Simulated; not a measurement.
**KF: geometry relaxation**

- system: KF (Pm-3m, 2 atoms in the cell)
- method: DFT, PBE, PAW with the program's default frozen-core files, scalar-relativistic, no spin polarisation

The structure derives from a Materials Project entry. It belongs to a series of runs on one base structure; here: reactant 1 relaxed, PAW files. Figures and captions count atoms from 1; the log counts them from 0 in places.

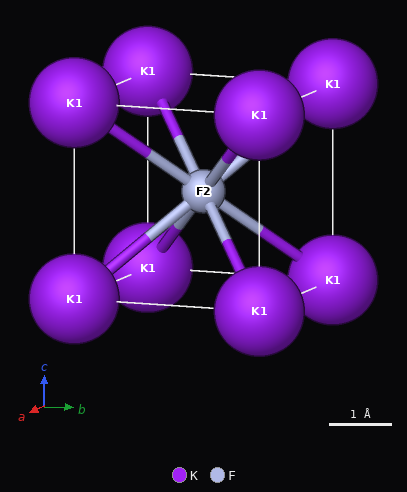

The starting structure (ball-and-stick view of the cell of the calculation, seen slightly off an axis; atoms are numbered from 1 in the order of the input). Near neighbours in the crystal (not all of them lie inside the picture): K has 8 F at 2.82 Å; F has 8 K at 2.82 Å.

The input
```yaml
crystal:
  lattice:
    - [3.258955, 0.0, 0.0]
    - [0.0, 3.258955, 0.0]
    - [0.0, 0.0, 3.258955]
  atoms:
    - { symbol: K, position: [0.0, 0.0, 0.0] }
    - { symbol: F, position: [0.5, 0.5, 0.5] }
kpoints:
  mp_grid: { grid: [9, 9, 9] }
scf:
  occupations: { method: fermi_dirac, width: 0.02 }
hamiltonian:
  xc: pbe
  pseudopotentials: { kind: paw }
output:
  forces: true
  stress: true
  eigenvalues: true
relax:
  f_tol: 0.005
  max_steps: 50
  cell: {}
```

Hardware: 2 threads of Intel Xeon (Sapphire Rapids), 16 GiB of memory available, shared host.

Launch command:
```bash
dft run input.yaml --threads 2 --pin off --max-ram 5120MiB --backend cpu --events-out ev --progress --plain --runs-dir out
```

Log
```
Engine: dft, x86_64-unknown-linux-gnu
Pseudopotentials: kind: paw
Pseudopotential: K, paw, valence charge 9, recommended cutoff 420 eV (normal), K.paw
Pseudopotential: F, paw, valence charge 7, recommended cutoff 420 eV (normal), F.paw
Functional definition: PBE
  parameter kappa = 0.804
  parameter beta = 0.06672455060314922
  exchange = pbe_x(kappa = kappa, mu = beta*pi^2/3)
  correlation = pbe_c(beta = beta)
Crystal: 2 atoms, lattice volume = 34.613 Å³
Basis set: ecut = 420 eV, 691 PW (Γ), exchange–correlation on 48×48×48 points (8 copies of the dense FFT grid, shifted against one another)
Bands: 12, of which v1, the nominal top of the filled ones, is band 8 counted from 1 (7 counted from 0)
Symmetry: 48 space group operations
Space group: Pm-3m (ITA 221), of the structure as read, at distance tolerance 3.3e-5 Å
k-points: 35 of 729
Non-local potential: K, projectors of the file, l = 0: 3, l = 1: 2, l = 2: 2
Non-local potential: F, projectors of the file, l = 0: 2, l = 1: 2, l = 2: 1
PAW form: soft (Blöchl's): semilocal exchange-correlation on the pseudo side does not see the compensation charge
PAW one-centre angular grid: K, 110 points (default); XC on 64 Gauss nodes
PAW one-centre angular grid: F, 110 points (default); XC on 64 Gauss nodes
Initial density: superposition of atomic densities (neutral atoms: chi_scale 0, normalization atom), corrected by the library's trained network
Initial wavefunctions: pseudopotential atomic-orbital guess
Functional: x = pbe(κ = 0.804, μ = 0.2195149727645171), c = pbe(β = 0.06672455060314922)
SCF iter   1: F=—  HF=-2348.597529 eV  |F-HF|=—  |Δ(HF+E_count)|=         —  Δρ=6.73e-4  dr2=1.75e-4  ethr=1.77e-3  ⟨swp⟩=6.3  Hψ=2777  notcnv=0
preconditioner: auto → none  [insulator: Δε(μ)=6.250 eV  Ē_g=17.677 eV  σ=0.020 eV  W_gap=1.00  n_scr=6 (ndim 8)  ℏωp=23.6 eV  f_vac=0.000  D(μ)=0.00/eV (n_scr^D=0)  ε∞_Penn≈2.8]
SCF iter   2: F=—  HF=-2348.597158 eV  |F-HF|=—  |Δ(HF+E_count)|=   3.71e-4  Δρ=5.45e-4  dr2=1.19e-4  ethr=1.09e-6  ⟨swp⟩=2.1  Hψ=1075  notcnv=0
SCF iter   3: F=—  HF=-2348.597213 eV  |F-HF|=—  |Δ(HF+E_count)|=   5.53e-5  Δρ=8.35e-4  dr2=1.37e-4  ethr=7.43e-7  ⟨swp⟩=2.0  Hψ=678  notcnv=0
SCF iter   4: F=—  HF=-2348.597178 eV  |F-HF|=—  |Δ(HF+E_count)|=   3.48e-5  Δρ=2.84e-4  dr2=2.85e-5  ethr=7.43e-7  ⟨swp⟩=2.0  Hψ=665  notcnv=0
SCF iter   5: F=—  HF=-2348.597024 eV  |F-HF|=—  |Δ(HF+E_count)|=   1.54e-4  Δρ=3.10e-5  dr2=3.89e-7  ethr=1.78e-7  ⟨swp⟩=2.9  Hψ=704  notcnv=0
SCF iter   6: F=-2348.597024 eV  HF=-2348.597024 eV  |F-HF|=1.57e-8  |Δ(HF+E_count)|=   4.29e-7  Δρ=3.86e-6  dr2=3.57e-9  ethr=6.25e-10  ⟨swp⟩=5.0  Hψ=1920  notcnv=0
SCF 1 converged in 6 iterations: F = -2348.597024 eV  dr2 = 3.57e-9
  greatest PAW one-centre occupation: 0.987 electrons in one spin orbital (limit 2), on the K atom at site 0 (counted from 0), in its partial waves of l = 0
relax step   1: F+E_penalty+E_count = -2348.59702397 eV  Δ(F+E_penalty+E_count) = +0.000e0 eV  max|allowed force component| = 1.039e-29 eV/Å  Δτ_max = 0.0000 Å  P = -0.005 GPa  Ω = 34.613 Å³  (6 SCF iters, dr2 threshold 1.00e-7 eV, accepted)
Initial density: handed on by an earlier stage of this run
Initial wavefunctions: pseudopotential atomic-orbital guess (no wavefunctions were taken with the density)
iter 1 solved again at ethr=2.13e-6 eV; its pass at ethr=3.10e-3 eV (dr2=3.41e-4 eV) is discarded
SCF iter   1: F=—  HF=-2348.597180 eV  |F-HF|=—  |Δ(HF+E_count)|=         —  Δρ=7.62e-6  dr2=7.73e-9  ethr=2.13e-6  ⟨swp⟩=2.4  Hψ=3680  notcnv=0
eigensolver tolerance schedule: the retry pair's looser diagonalisation over-reported the residual by 44099.56 of it (diagonalisation noise at an unbounded share of the residual, at the tolerance the schedule requests for it); recorded, not acted on — ethr = c·dr2/N_el stays at c = 1.0e-1
preconditioner: auto → none  [insulator: Δε(μ)=6.284 eV  Ē_g=17.695 eV  σ=0.020 eV  W_gap=1.00  n_scr=6 (ndim 8)  ℏωp=23.6 eV  f_vac=0.000  D(μ)=0.00/eV (n_scr^D=0)  ε∞_Penn≈2.8]
SCF iter   2: F=—  HF=-2348.597024 eV  |F-HF|=—  |Δ(HF+E_count)|=   1.56e-4  Δρ=8.87e-6  dr2=2.27e-8  ethr=4.83e-11  ⟨swp⟩=3.1  Hψ=944  notcnv=0
SCF iter   3: F=—  HF=-2348.597024 eV  |F-HF|=—  |Δ(HF+E_count)|=  3.06e-10  Δρ=3.68e-6  dr2=4.36e-9  ethr=4.83e-11  ⟨swp⟩=2.0  Hψ=649  notcnv=0
SCF iter   4: F=—  HF=-2348.597024 eV  |F-HF|=—  |Δ(HF+E_count)|=   6.64e-9  Δρ=2.87e-6  dr2=2.16e-9  ethr=2.73e-11  ⟨swp⟩=2.0  Hψ=700  notcnv=0
SCF iter   5: F=—  HF=-2348.597024 eV  |F-HF|=—  |Δ(HF+E_count)|=   1.98e-9  Δρ=1.39e-6  dr2=4.92e-10  ethr=1.35e-11  ⟨swp⟩=2.0  Hψ=631  notcnv=0
SCF iter   6: F=—  HF=-2348.597024 eV  |F-HF|=—  |Δ(HF+E_count)|=  7.02e-10  Δρ=6.18e-7  dr2=9.26e-11  ethr=3.08e-12  ⟨swp⟩=2.6  Hψ=658  notcnv=0
SCF iter   7: F=-2348.597024 eV  HF=-2348.597024 eV  |F-HF|=1.27e-11  |Δ(HF+E_count)|=  2.07e-10  Δρ=1.75e-7  dr2=7.37e-12  ethr=1.00e-12  ⟨swp⟩=3.5  Hψ=1760  notcnv=0
SCF 2 converged in 7 iterations: F = -2348.597024 eV  dr2 = 7.37e-12
relax step   2: F+E_penalty+E_count = -2348.59702397 eV  Δ(F+E_penalty+E_count) = -1.328e-9 eV  max|allowed force component| = 1.471e-28 eV/Å  Δτ_max = 0.0000 Å  P = -0.005 GPa  Ω = 34.613 Å³  stress off target by 5.01e-3 GPa  SCF on the basis re-selected at this cell (its energy is not comparable with the rows above)  (7 SCF iters)
```

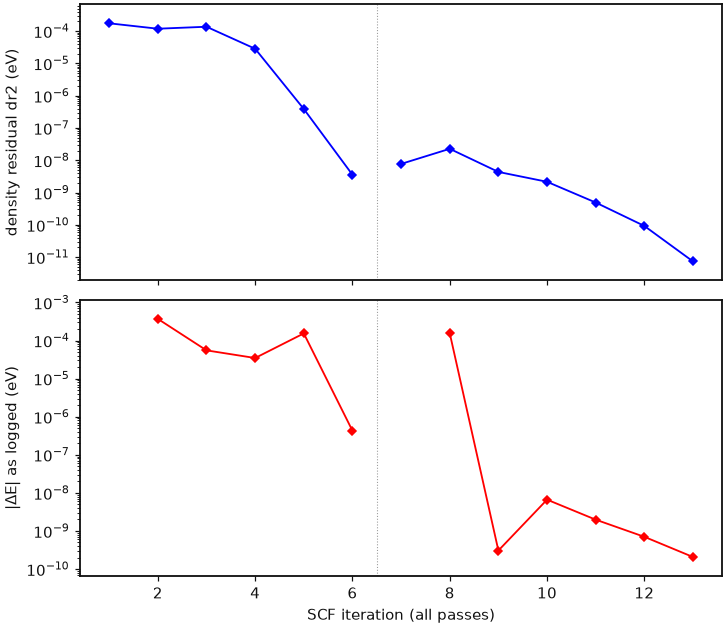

Convergence of the self-consistent field: density residual dr2 and size of the energy change against the SCF iteration. The dotted lines part the SCF passes of the relaxation: geometry steps, rejected trials and re-solves on a re-selected basis. The passes take 6 and 7 iterations.

```
basis re-selected at this cell: Δ(F+E_penalty+E_count) = -1.328e-9 eV, ΔP = -0.000 GPa vs the last step (what re-selecting the basis moved, of the pressure what is left beyond the Pulay correction that the steps carried, after the strain that the cell walked since its last selection, with what the two solves' SCF thresholds leave and, on support functions, any second-order correction that the steps lacked; it is no measure of the basis error at this ecutwfc). This SCF's stress stands 5.01e-3 GPa from its target on what of the cell is left free (relax.cell.stress_tol is 5.00e-2 GPa) and its largest allowed force component is 1.47e-28 eV/Å (relax.f_tol is 5.00e-3 eV/Å): within both
SCF converged after 7 iterations
Free energy (F): -2348.597024 eV
Harris-Foulkes:  -2348.597024 eV  (|F-HF|=1.27e-11)
Internal energy: -2348.597024 eV  (E = F + TS)
E sigma→0 (E₀):  -2348.597024 eV
Fermi energy:    5.829106 eV
--- Per-component energies (eV) ---
  E_band       = -113.692143
  E_kinetic    = 461.676904
  E_local      = -1021.482740  (includes V_loc(G=0)·N_el)
  E_nonlocal   = 85.859634
  E_hartree    = 361.872656
  E_xc         = -216.336709
  E_vxc        = -268.923334  (∫ρ·V_xc dr)
  E_paw        = -982.081994  (= ΣΔE_a)
  E_vpaw       = -94.569897  (= ΣTr[D̂ρ^β])
  E_aug_tail   = 0.002060  (compensation charges beyond the density's cutoff)
  E_ewald      = -1038.106835
  E_smearing   = -0.000000  (= −TS)
  E_closure    = 0.000000  (closes the sum)
  Σ components = -2348.597024   (vs F -2348.597024, Δ=0.00e0)
--- Forces (eV/Å), atoms counted from 1 ---
  atom   1  K     -0.00000000    -0.00000000     0.00000000
  atom   2  F     -0.00000000     0.00000000    -0.00000000
  max |Σ_I F_I| component: 2.95e-28 eV/Å
--- Stress (GPa, compression-positive) ---
       -0.005006       0.000000       0.000000
        0.000000      -0.005006       0.000000
        0.000000       0.000000      -0.005006
  P = ⅓ Tr σ = -0.0050 GPa (-0.050 kbar)
--- Band table (eV; the first three rows and the last of 35) ---
  k-point 0: bands = ["-24.3398", "-16.2289", "-7.3716", "-7.3716", "-7.3716", "2.6160", "2.6160", "2.6160", "8.9402", "10.9669", "10.9669", "16.3006"]
  k-point 1: bands = ["-24.3255", "-16.2317", "-7.4566", "-7.3589", "-7.3589", "2.4535", "2.6038", "2.6038", "9.2698", "11.0613", "11.2433", "16.1068"]
  k-point 2: bands = ["-24.2889", "-16.2396", "-7.6640", "-7.3267", "-7.3267", "2.0808", "2.5720", "2.5720", "10.1139", "11.3195", "11.9716", "15.6743"]
  k-point 34: bands = ["-24.0239", "-16.0715", "-7.9421", "-7.9319", "-7.9319", "1.6741", "1.6741", "1.7161", "12.9741", "13.1313", "13.1313", "16.7265"]
--- Relaxed structure (1 steps of the walk, 1 accepted, 1 SCFs on fresh bases) ---
  F+E_penalty+E_count = -2348.59702397 eV   max|allowed force component| = 1.471e-28 eV/Å   (the final SCF, on the basis selected at the relaxed cell)
  cell:  # Å, volume = 34.6127 Å³
    - [3.258955, 0.0, 0.0]
    - [0.0, 3.258955, 0.0]
    - [0.0, 0.0, 3.258955]
  atoms:
    - { symbol: K, position: [0.0, 0.0, 0.0] }
    - { symbol: F, position: [0.5000000000000001, 0.5000000000000001, 0.5000000000000001] }
```

Trajectory as extended XYZ (Å, eV, eV/Å), 2 frames, from step=1 to step=2
```
2
Lattice="3.2590 0.0000 0.0000 0.0000 3.2590 0.0000 0.0000 0.0000 3.2590" Properties=species:S:1:pos:R:3:forces:R:3 step=1 energy=-2348.59702 pressure_GPa=-0.00
K     0.0000    0.0000    0.0000    0.0000   0.0000   0.0000
F     1.6295    1.6295    1.6295    0.0000   0.0000   0.0000
2
Lattice="3.2590 0.0000 0.0000 0.0000 3.2590 0.0000 0.0000 0.0000 3.2590" Properties=species:S:1:pos:R:3:forces:R:3 step=2 energy=-2348.59702 pressure_GPa=-0.01
K     0.0000    0.0000    0.0000    0.0000   0.0000   0.0000
F     1.6295    1.6295    1.6295    0.0000   0.0000   0.0000
```

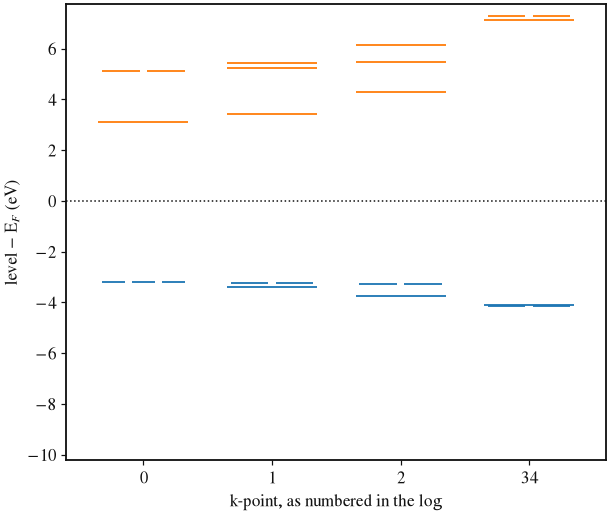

Kohn–Sham levels near the Fermi level (dotted) at the few k-points that the log prints; levels within 0.02 eV of each other stand side by side. Among these points the highest filled and lowest empty levels are 6.32 eV apart; the gap on the full mesh, 6.28 eV, has an edge at a point that isn't printed.

Key numbers

- outcome: converged
- space group (tolerance 0.01 Å): Pm-3m (221)
- electrons treated: 16
- free energy: −2348.5970 eV
- Fermi energy: 5.829 eV
- gap on the k-point mesh: 6.28 eV
- pressure: −0.01 GPa
- final volume: 34.61 Å³
- largest force (length of the vector) at the end: under 0.001 eV/Å
- final cell: a = 3.259 Å, b = 3.259 Å, c = 3.259 Å, α = 90.00°, β = 90.00°, γ = 90.00°
- wall time: 0.99 s (CPU time 1.7 s)
- peak memory: 0.35 GiB
